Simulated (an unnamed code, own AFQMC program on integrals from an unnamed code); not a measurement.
**WB+ (singlet): quantum Monte Carlo beside coupled cluster, def2-TZVP**

How near does AFQMC come to the top of the ladder for WB+ (singlet)?

Method: def2-TZVP, frozen cores; program: unnamed code, Gaussian basis, and an in-house AFQMC program on its integrals; all values are calculated.

The runs, in order: PBE (unrestricted); CCSD(T) on RHF; CCSDT(Q) on RHF; r2SCAN (unrestricted); PBE0 (unrestricted); B3LYP (unrestricted); wB97M-V (unrestricted); B2PLYP (unrestricted); Phaseless AFQMC, CISD trial on RHF; Phaseless AFQMC, single-determinant trial on RHF; UHF; CCSD(T) on UHF; CCSDT(Q) on UHF; Phaseless AFQMC, single-determinant trial on UHF.

3 further runs of the same task are left out: 3 that didn't finish.

### 1 The system

The geometry is a PBE0/def2-TZVP stationary point (not a proven minimum). No spin-orbit coupling is included. Elements past krypton take def2 core potentials.

2 atoms, charge 1, spin multiplicity 1.

Atoms are counted from 1 here; the program's logs count them from 0.

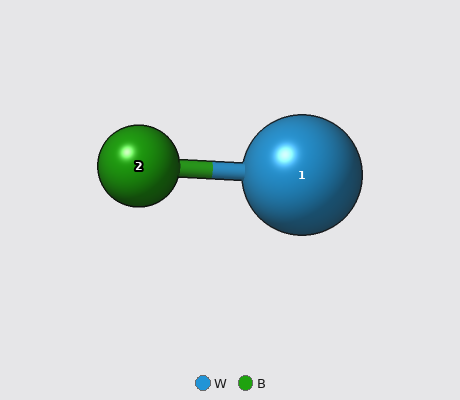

The geometry (tungsten blue, boron green); atoms are numbered from 1 in the order of the file.

Coordinates:

```xyz
2

W     0.0000    0.0000    0.0000
B     0.0000    0.0000    1.7562
```

### 2 PBE (unrestricted)

Contents of in.yaml:

```yaml
crystal:
  periodic: [false, false, false]
  atoms:
    - {symbol: W, position_ang: [0.000000, 0.000000, 0.000000]}
    - {symbol: B, position_ang: [0.000000, 0.000000, 1.756200]}
basis:
  gaussian: {orbitals: def2-TZVP}
total_charge: 1
magnetization: {spin_polarized: true, initial_magnetization: 0}
hamiltonian: {xc: {name: PBE}}
output: {orbitals: {seedname: orbitals}}
```

Started as:

```bash
dft run in.yaml --threads 1 --pin off --events-out ev --progress --plain --max-ram 8192MiB --backend cpu
```

Log:

```text
Functional definition: PBE
  name "PBE"
  cite "Perdew, Burke & Ernzerhof, Phys. Rev. Lett. 77, 3865 (1996) doi:10.1103/PhysRevLett.77.3865"
  parent pbe
  parameter kappa = 0.804
  parameter beta = 0.06672455060314922
  exchange = pbe_x(kappa = kappa, mu = beta*pi^2/3)
  correlation = pbe_c(beta = beta)
493 factors; their error is unknown
mean field evaluation 1: about -2474.3210 eV, gradient 4.9e1 eV
mean field evaluation 2: about -2400.7242 eV, gradient 9.3e1 eV
mean field evaluation 4: about -2475.9329 eV, gradient 3.8e1 eV
mean field evaluation 8: about -2485.6066 eV, gradient 7.8e0 eV
mean field evaluation 16: about -2486.1930 eV, gradient 1.2e-4 eV
mean field evaluation 32: about -2486.7596 eV, gradient 3.7e-4 eV
mean field evaluation 64: about -2486.4767 eV, gradient 5.9e-2 eV
mean field evaluation 96: about -2486.4766 eV, gradient 7.6e-2 eV
mean field evaluation 128: about -2486.7596 eV, gradient 1.3e-6 eV
mean field evaluation 160: about -2486.7596 eV, gradient 1.1e-6 eV
mean field evaluation 192: about -2486.4904 eV, gradient 3.8e0 eV
mean field evaluation 224: about -2485.4994 eV, gradient 8.9e0 eV
mean field evaluation 256: about -2486.3755 eV, gradient 2.4e0 eV
mean field -2486.75960869 eV, -91.3867300330 hartree, gradient 2.3e-6 eV, S^2 0.908405; 16 other end points of the search recorded, 0 dependent functions left out
reference -2486.75964432 eV, -91.3867313425 hartree; 9, 9 occupied and 62, 62 virtual orbitals, 493 factors
Total energy: -2486.75964432 eV, -91.3867313425 hartree
```

Run time: 26 s. Hardware: 1 thread of AMD EPYC 7R13 (Zen 3), shared host; peak memory 1.6 GiB.

From the report: ⟨S²⟩ of the determinant 0.908 (pure singlet: 0.00). The determinant is far from a pure spin state, so its energy mixes those of several spin states (harmless only where they are near-degenerate, as at dissociation).

### 3 CCSD(T) on RHF

Contents of in.yaml:

```yaml
crystal:
  periodic: [false, false, false]
  atoms:
    - {symbol: W, position_ang: [0.000000, 0.000000, 0.000000]}
    - {symbol: B, position_ang: [0.000000, 0.000000, 1.756200]}
basis:
  gaussian: {orbitals: def2-TZVP}
total_charge: 1
magnetization: {spin_polarized: false}
correlation: {method: ccsd_t, electrons: outside_noble_gas, hamiltonian_folder: ham}
```

Started as:

```bash
dft run in.yaml --threads 1 --pin off --events-out ev --progress --plain --max-ram 24576MiB --backend cuda --devices 0, --max-vram 18GiB
```

Log, shortened:

```text
Functional definition: HF
  name "HF"
  cite "Fock, Z. Phys. 61, 126 (1930) doi:10.1007/BF01340294"
  parent pbe
[...]
566 factors; integrals over basis functions are off by at most 8.7e-4 eV
[...]
mean field -2463.69412165 eV, -90.5390890187 hartree, gradient 2.9e-6 eV, S^2 0.000000; 14 other end points of the search recorded, 0 dependent functions left out; unrestricted orbitals would lower it
[...]
determinant -2463.69412165 eV, -90.5390890187 hartree, with singles and doubles -2470.42256106 eV, -90.7863546063 hartree
determinant -2463.04790519 eV, -90.5153410021 hartree, with singles and doubles -2469.49613277 eV, -90.7523089947 hartree
determinant -2463.04754125 eV, -90.5153276275 hartree, with singles and doubles -2469.50933603 eV, -90.7527942055 hartree
determinant -2463.03711748 eV, -90.5149445610 hartree, with singles and doubles -2469.61882487 eV, -90.7568178461 hartree
[...]
determinant -2461.66188168 eV, -90.4644055774 hartree, with singles and doubles -2467.86918708 eV, -90.6925198433 hartree
determinant -2460.71815436 eV, -90.4297242379 hartree, with singles and doubles -2467.21394022 eV, -90.6684399653 hartree
unrestricted determinant -2465.03548890 eV, -90.5883833561 hartree, S^2 2.2012
5 core orbitals not correlated: weight in the atoms' cores, before any rotation towards them, 0.997 or more for the frozen orbitals, at most 0.002 for the correlated occupied ones
reference -2463.69412165 eV, -90.5390890187 hartree; 4, 4 occupied and 62, 62 virtual orbitals, 566 factors
second order -6.66544648 eV of doubles, -0.00000000 eV of singles
cycle   1  -6.62007139 eV  change   -1.7e-1 eV  update   3.1e-2
[...]
cycle  14  -6.66744720 eV  change    5.2e-6 eV  update   7.9e-6
perturbative correction -0.66693808 eV, -0.0245095224 hartree
WARN: the results are in doubt because among natural orbitals full CI differs from the method by -0.116 eV
Total energy: -2471.02850693 eV, -90.8086227063 hartree
In doubt: among natural orbitals full CI differs from the method by -0.116 eV
```

Wall time 31 s (1 × NVIDIA H100 80GB HBM3 with 1 thread of AMD EPYC 7R13 (Zen 3), shared host); peak host memory 1.6 GiB.

From the report: correlation -7.3344 eV; T1 0.039; largest double amplitude 0.16. Mind the lines of doubt at the end of the log.

This run also writes the integrals to the folder ham.

### 4 CCSDT(Q) on RHF

in.yaml: that of step 3 with these lines changed.

```diff
@@ -9,2 +9,2 @@
 magnetization: {spin_polarized: false}
-correlation: {method: ccsd_t, electrons: outside_noble_gas, hamiltonian_folder: ham}
+correlation: {method: ccsdt_q, electrons: outside_noble_gas}
```

Launched as before.

Log, shortened:

```text
Functional definition: HF
  name "HF"
  cite "Fock, Z. Phys. 61, 126 (1930) doi:10.1007/BF01340294"
  parent pbe
[...]
961 factors; integrals over basis functions are off by at most 1.9e-7 eV
[...]
mean field -2463.69413120 eV, -90.5390893699 hartree, gradient 2.9e-6 eV, S^2 0.000000; 14 other end points of the search recorded, 0 dependent functions left out; unrestricted orbitals would lower it
[...]
determinant -2463.69413120 eV, -90.5390893699 hartree, with singles and doubles -2470.42256766 eV, -90.7863548489 hartree
determinant -2463.04791160 eV, -90.5153412375 hartree, with singles and doubles -2469.49614908 eV, -90.7523095942 hartree
determinant -2463.04754753 eV, -90.5153278581 hartree, with singles and doubles -2469.50934788 eV, -90.7527946410 hartree
determinant -2463.03712516 eV, -90.5149448429 hartree, with singles and doubles -2469.61883347 eV, -90.7568181623 hartree
determinant -2461.68562073 eV, -90.4652779713 hartree, with singles and doubles -2467.75611754 eV, -90.6883646144 hartree
determinant -2461.66188935 eV, -90.4644058594 hartree, with singles and doubles -2467.86920051 eV, -90.6925203370 hartree
determinant -2460.71816060 eV, -90.4297244676 hartree, with singles and doubles -2467.21395237 eV, -90.6684404120 hartree
unrestricted determinant -2465.03549682 eV, -90.5883836471 hartree, S^2 2.2012
5 core orbitals not correlated: weight in the atoms' cores, before any rotation towards them, 0.997 or more for the frozen orbitals, at most 0.002 for the correlated occupied ones
reference -2463.69413120 eV, -90.5390893699 hartree; 4, 4 occupied and 62, 62 virtual orbitals, 961 factors
second order -6.66544824 eV of doubles, -0.00000000 eV of singles
cycle   1  -6.02630067 eV  change    6.4e-1 eV  update   1.8e-1
[...]
cycle  31  -7.39982633 eV  change    3.5e-7 eV  update   2.2e-7
perturbative correction -0.11731713 eV, -0.0043113252 hartree
Total energy: -2471.21127467 eV, -90.8153392968 hartree
```

Run time: 32 s. Hardware: 1 × NVIDIA H100 80GB HBM3 with 1 thread of AMD EPYC 7R13 (Zen 3), shared host; peak host memory 1.6 GiB.

From the report: correlation -7.5171 eV; T1 0.036; largest double amplitude 0.27.

### 5 r2SCAN (unrestricted)

in.yaml: that of step 4 with these lines changed.

```diff
@@ -8,3 +8,3 @@
 total_charge: 1
-magnetization: {spin_polarized: false}
-correlation: {method: ccsdt_q, electrons: outside_noble_gas}
+magnetization: {spin_polarized: true, initial_magnetization: 0}
+hamiltonian: {xc: {name: r2SCAN}}
```

Started as:

```bash
dft run in.yaml --threads 1 --pin off --events-out ev --progress --plain --max-ram 8192MiB --backend cpu
```

Log, shortened:

```text
Functional definition: r2SCAN
  name "r2SCAN"
  cite "Furness, Kaplan, Ning, Perdew & Sun, J. Phys. Chem. Lett. 11, 8208 (2020) doi:10.1021/acs.jpclett.0c02405"
  cite "Furness, Kaplan, Ning, Perdew & Sun, J. Phys. Chem. Lett. 11, 9248 (2020) doi:10.1021/acs.jpclett.0c03077"
  parent r2scan
[...]
493 factors; their error is unknown
[...]
mean field -2487.11630829 eV, -91.3998385017 hartree, gradient 4.0e-6 eV, S^2 1.370583; 21 other end points of the search recorded, 0 dependent functions left out
reference -2487.11632347 eV, -91.3998390594 hartree; 9, 9 occupied and 62, 62 virtual orbitals, 493 factors
Total energy: -2487.11632347 eV, -91.3998390594 hartree
```

Wall time 69 s (1 thread of AMD EPYC 7R13 (Zen 3), shared host); peak memory 1.6 GiB.

From the report: ⟨S²⟩ of the determinant 1.371 (pure singlet: 0.00). The determinant is far from a pure spin state, so its energy mixes those of several spin states (harmless only where they are near-degenerate, as at dissociation).

### 6 PBE0 (unrestricted)

in.yaml: that of step 5 with these lines changed.

```diff
@@ -9,2 +9,3 @@
 magnetization: {spin_polarized: true, initial_magnetization: 0}
-hamiltonian: {xc: {name: r2SCAN}}
+hamiltonian: {xc: {name: PBE0}}
+output: {orbitals: {seedname: orbitals}}
```

Same command.

Log, shortened:

```text
Functional definition: PBE0
  name "PBE0"
  cite "Adamo & Barone, J. Chem. Phys. 110, 6158 (1999) doi:10.1063/1.478522"
  cite "Perdew, Burke & Ernzerhof, Phys. Rev. Lett. 77, 3865 (1996) doi:10.1103/PhysRevLett.77.3865"
  parent pbe
[...]
569 factors; their error is unknown
[...]
mean field -2485.44515417 eV, -91.3384247205 hartree, gradient 5.3e-6 eV, S^2 0.935680; 7 other end points of the search recorded, 0 dependent functions left out
reference -2485.44518087 eV, -91.3384257018 hartree; 9, 9 occupied and 62, 62 virtual orbitals, 569 factors
Total energy: -2485.44518087 eV, -91.3384257018 hartree
```

It took 10 s on 1 thread of AMD EPYC 7R13 (Zen 3), shared host; peak memory 1.7 GiB.

From the report: ⟨S²⟩ of the determinant 0.936 (pure singlet: 0.00). The determinant is far from a pure spin state, so its energy mixes those of several spin states (harmless only where they are near-degenerate, as at dissociation).

### 7 B3LYP (unrestricted)

in.yaml: that of step 6 with these lines changed.

```diff
@@ -9,3 +9,2 @@
 magnetization: {spin_polarized: true, initial_magnetization: 0}
-hamiltonian: {xc: {name: PBE0}}
-output: {orbitals: {seedname: orbitals}}
+hamiltonian: {xc: {name: B3LYP}}
```

Same command.

Log, shortened:

```text
Functional definition: B3LYP
  name "B3LYP"
  cite "Stephens, Devlin, Chabalowski & Frisch, J. Phys. Chem. 98, 11623 (1994) doi:10.1021/j100096a001"
  cite "Becke, Phys. Rev. A 38, 3098 (1988) doi:10.1103/PhysRevA.38.3098"
  cite "Lee, Yang & Parr, Phys. Rev. B 37, 785 (1988) doi:10.1103/PhysRevB.37.785"
  cite "Vosko, Wilk & Nusair, Can. J. Phys. 58, 1200 (1980) doi:10.1139/p80-159"
[...]
562 factors; their error is unknown
[...]
mean field -2487.50060404 eV, -91.4139611100 hartree, gradient 2.6e-6 eV, S^2 0.908299; 7 other end points of the search recorded, 0 dependent functions left out
reference -2487.50078945 eV, -91.4139679238 hartree; 9, 9 occupied and 62, 62 virtual orbitals, 562 factors
Total energy: -2487.50078945 eV, -91.4139679238 hartree
```

Run time: 9 s. Hardware: 1 thread of AMD EPYC 7R13 (Zen 3), shared host; peak memory 1.7 GiB.

From the report: ⟨S²⟩ of the determinant 0.908 (pure singlet: 0.00). The determinant is far from a pure spin state, so its energy mixes those of several spin states (harmless only where they are near-degenerate, as at dissociation).

### 8 wB97M-V (unrestricted)

in.yaml: that of step 7 with these lines changed.

```diff
@@ -9,2 +9,3 @@
 magnetization: {spin_polarized: true, initial_magnetization: 0}
-hamiltonian: {xc: {name: B3LYP}}
+hamiltonian: {xc: {name: wB97M-V}}
+output: {orbitals: {seedname: orbitals}}
```

Launched as before.

Log, shortened:

```text
Functional definition: wB97M-V
  name "wB97M-V"
  cite "Mardirossian & Head-Gordon, J. Chem. Phys. 144, 214110 (2016) doi:10.1063/1.4952647"
  cite "Becke, J. Chem. Phys. 107, 8554 (1997) doi:10.1063/1.475007"
  cite "Vydrov & Van Voorhis, J. Chem. Phys. 133, 244103 (2010) doi:10.1063/1.3521275"
  # Of w^i u^j: cxij and so on, Table III.
[...]
  gx(w, u) = 1 - cx + cx01*u + cx10*w
  gss(w, u) = css00 + css04*u^4 + css10*w + css20*w^2 + css43*w^4*u^3
  gos(w, u) = cos00 + cos10*w + (cos20 + cos21*u)*w^2 + (cos60 + cos61*u)*w^6
[...]
      + integral(e_c_pw_mod_opposite_spin*gos(b97_w_opposite, b97_u_opposite)) + vv10(b, c)
537 factors; their error is unknown
121 factors; integrals over basis functions are off by at most 2.4e-5 eV
[...]
mean field -2484.03119463 eV, -91.2864626659 hartree, gradient 2.2e-5 eV, S^2 0.831119; 7 other end points of the search recorded, 0 dependent functions left out
reference -2484.03123699 eV, -91.2864642225 hartree; 9, 9 occupied and 62, 62 virtual orbitals, 537 factors
Total energy: -2484.03123699 eV, -91.2864642225 hartree
```

Run time: 32 s. Hardware: 1 thread of AMD EPYC 7R13 (Zen 3), shared host; peak memory 1.7 GiB.

From the report: ⟨S²⟩ of the determinant 0.831 (pure singlet: 0.00). The determinant is far from a pure spin state, so its energy mixes those of several spin states (harmless only where they are near-degenerate, as at dissociation).

### 9 B2PLYP (unrestricted)

in.yaml: that of step 8 with these lines changed.

```diff
@@ -9,3 +9,3 @@
 magnetization: {spin_polarized: true, initial_magnetization: 0}
-hamiltonian: {xc: {name: wB97M-V}}
-output: {orbitals: {seedname: orbitals}}
+hamiltonian: {xc: {name: B2PLYP}}
+correlation: {electrons: outside_noble_gas}
```

Launched as before.

Log, shortened:

```text
Functional definition: B2PLYP
  name "B2PLYP"
  cite "Grimme, J. Chem. Phys. 124, 034108 (2006) doi:10.1063/1.2148954"
  cite "Becke, Phys. Rev. A 38, 3098 (1988) doi:10.1103/PhysRevA.38.3098"
  cite "Lee, Yang & Parr, Phys. Rev. B 37, 785 (1988) doi:10.1103/PhysRevB.37.785"
[...]
566 factors; integrals over basis functions are off by at most 8.7e-4 eV
[...]
mean field -2478.65655471 eV, -91.0889482919 hartree, gradient 1.7e-6 eV, S^2 0.951573; 11 other end points of the search recorded, 0 dependent functions left out
5 core orbitals not correlated: weight in the atoms' cores, before any rotation towards them, 0.998 or more for the frozen orbitals, at most 0.001 for the correlated occupied ones
reference -2478.65667128 eV, -91.0889525757 hartree; 4, 4 occupied and 62, 62 virtual orbitals, 566 factors
second order -8.33867366 eV of doubles, -0.00000000 eV of singles
Total energy: -2480.90811317 eV, -91.1716915390 hartree
```

Wall time 18 s (1 thread of AMD EPYC 7R13 (Zen 3), shared host); peak memory 1.7 GiB.

From the report: ⟨S²⟩ of the determinant 0.952 (pure singlet: 0.00). The determinant is far from a pure spin state, so its energy mixes those of several spin states (harmless only where they are near-degenerate, as at dissociation).

### 10 Phaseless AFQMC, CISD trial on RHF

It reads the integrals that the CCSD(T) run on this determinant wrote.

Started as:

```bash
afqmc ham --method phaseless --trial cisd --walkers 4000 --populations 20 --least-time 60 --time-step 0.005 --steps-per-block 50 --equilibration-blocks 40 --max-blocks 4000 --target-error 0.00017 --factor-cut 1e-05 --seed 9262 --release-times 0.24,0.5,1,1.5 --release-step 0.02 --release-every 3 --taylor-order 6
```

Log:

```text
orbitals 66  electrons 4 4  factors 518 of 566
reference energy -90.53908902 Eh
CCSD correlation -0.24502439 Eh in 18 cycles, weight of the determinant in the CISD state 0.7969
energy of the start -90.784104 Eh
 block  time / (1/Eh)  mean weight  energy / Eh
     1     0.250  1.0001  -90.781893
     2     0.500  1.0000  -90.784801
     3     0.750  1.0000  -90.788390
     4     1.000  1.0000  -90.791966
     5     1.250  0.9998  -90.794594
     6     1.500  1.0001  -90.796075
     7     1.750  0.9998  -90.798405
     8     2.000  1.0001  -90.799369
     9     2.250  1.0000  -90.801295
    10     2.500  1.0001  -90.801585
    13     3.250  1.0001  -90.803740
    17     4.250  0.9997  -90.803956
    21     5.250  1.0000  -90.808365
    25     6.250  0.9999  -90.805785
    29     7.250  0.9999  -90.806896
    33     8.250  0.9999  -90.811117
    37     9.250  1.0001  -90.809780
    41    10.250  0.9998  -90.808528
    45    11.250  0.9998  -90.808676
    49    12.250  1.0002  -90.808719
    53    13.250  1.0001  -90.809178
    57    14.250  1.0001  -90.807525
    61    15.250  1.0001  -90.807613
    65    16.250  1.0001  -90.805639
    69    17.250  0.9997  -90.806477
    73    18.250  1.0002  -90.806929
    77    19.250  0.9999  -90.806692
    81    20.250  1.0002  -90.808365
    85    21.250  0.9996  -90.808715
    89    22.250  0.9997  -90.808871
    93    23.250  1.0000  -90.807763
    97    24.250  1.0000  -90.805723
   101    25.250  0.9998  -90.807886
   105    26.250  1.0002  -90.803627
   109    27.250  1.0002  -90.803984
   113    28.250  0.9994  -90.806204
   117    29.250  0.9999  -90.806449
   121    30.250  1.0000  -90.807696
   125    31.250  0.9998  -90.808742
   129    32.250  1.0004  -90.806527
   133    33.250  1.0004  -90.806965
   137    34.250  0.9998  -90.808568
   141    35.250  0.9995  -90.808999
   145    36.250  0.9995  -90.807924
   149    37.250  0.9995  -90.808782
   153    38.250  1.0000  -90.807279
   157    39.250  0.9995  -90.806675
   161    40.250  0.9999  -90.806792
   165    41.250  0.9996  -90.807689
   169    42.250  1.0002  -90.805280
   173    43.250  0.9999  -90.805385
   177    44.250  0.9999  -90.806200
   181    45.250  1.0002  -90.808462
error from the spread of 20 populations
released: time / (1/Eh)  energy / Eh  error  mean overlap
  0.24  -90.808846  0.000279  0.9983
  0.50  -90.809831  0.000267  0.9990
  1.00  -90.811302  0.000288  0.9980
  1.50  -90.812168  0.000301  1.0073
energy -90.807212 +/- 0.000219 Eh
```

Hardware: 1 × NVIDIA H100 80GB HBM3 with 2 threads of AMD EPYC 7R13 (Zen 3), shared host.

Energy -2470.9901 ± 0.0060 eV. Caveats: constraint bias not in the error; large difference.

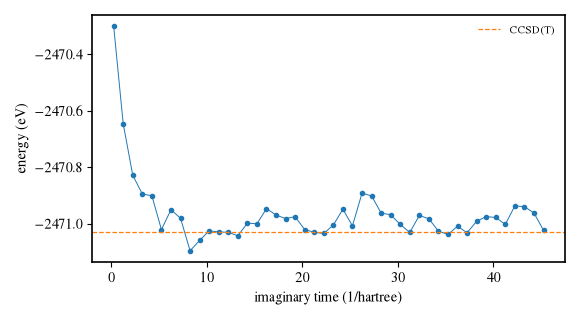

Block energies along the walk.

### 11 Phaseless AFQMC, single-determinant trial on RHF

It reads the integrals that the CCSD(T) run on this determinant wrote.

Started as:

```bash
afqmc ham --method phaseless --trial hf --walkers 4000 --populations 20 --least-time 40 --time-step 0.005 --steps-per-block 20 --equilibration-blocks 160 --max-blocks 4000 --target-error 0.0008500000000000001 --factor-cut 1e-05 --seed 14 --taylor-order 6
```

Log:

```text
orbitals 66  electrons 4 4  factors 518 of 566
reference energy -90.53908902 Eh
CCSD correlation -0.24502439 Eh in 18 cycles, weight of the determinant in the CISD state 0.7969
energy of the start -90.539089 Eh
 block  time / (1/Eh)  mean weight  energy / Eh
     1     0.100  1.0010  -90.582204
     2     0.200  1.0011  -90.616681
     3     0.300  1.0014  -90.642537
     4     0.400  1.0013  -90.664102
     5     0.500  1.0013  -90.682373
     6     0.600  1.0012  -90.696824
     7     0.700  1.0012  -90.709805
     8     0.800  1.0008  -90.721357
     9     0.900  1.0009  -90.728808
    10     1.000  1.0008  -90.733092
    19     1.900  1.0000  -90.769940
    28     2.800  1.0003  -90.795465
    37     3.700  0.9997  -90.801158
    46     4.600  0.9998  -90.801718
    55     5.500  1.0000  -90.798841
    64     6.400  1.0001  -90.812207
    73     7.300  0.9999  -90.795758
    82     8.200  0.9998  -90.801322
    91     9.100  0.9997  -90.811972
   100    10.000  1.0000  -90.803429
   109    10.900  0.9999  -90.800836
   118    11.800  0.9996  -90.786494
   127    12.700  1.0001  -90.803950
   136    13.600  1.0002  -90.805799
   145    14.500  0.9997  -90.801501
   154    15.400  0.9999  -90.819618
   163    16.300  1.0001  -90.810436
   172    17.200  1.0002  -90.802622
   181    18.100  0.9996  -90.804898
   190    19.000  1.0000  -90.804711
   199    19.900  0.9996  -90.802940
   208    20.800  1.0002  -90.805710
   217    21.700  0.9998  -90.804786
   226    22.600  1.0000  -90.797222
   235    23.500  0.9994  -90.797125
   244    24.400  1.0006  -90.797608
   253    25.300  1.0001  -90.803886
   262    26.200  1.0002  -90.804352
   271    27.100  1.0001  -90.806563
   280    28.000  0.9999  -90.804919
   289    28.900  1.0000  -90.800894
   298    29.800  1.0001  -90.810433
   307    30.700  1.0003  -90.802909
   316    31.600  0.9997  -90.817983
   325    32.500  0.9997  -90.792485
   334    33.400  1.0001  -90.804575
   343    34.300  0.9997  -90.797555
   352    35.200  0.9999  -90.815611
error from the spread of 20 populations
energy -90.804060 +/- 0.001188 Eh
```

Hardware: 1 × NVIDIA H100 80GB HBM3 with 2 threads of AMD EPYC 7R13 (Zen 3), shared host.

Energy -2470.9044 ± 0.0323 eV. Caveats: constraint bias not in the error; large difference.

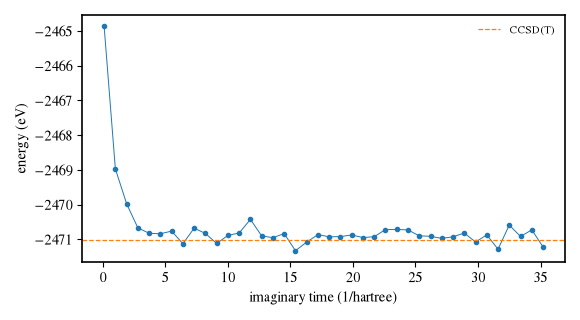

Block energies along the walk.

(Part 1 of 2 ends here.)
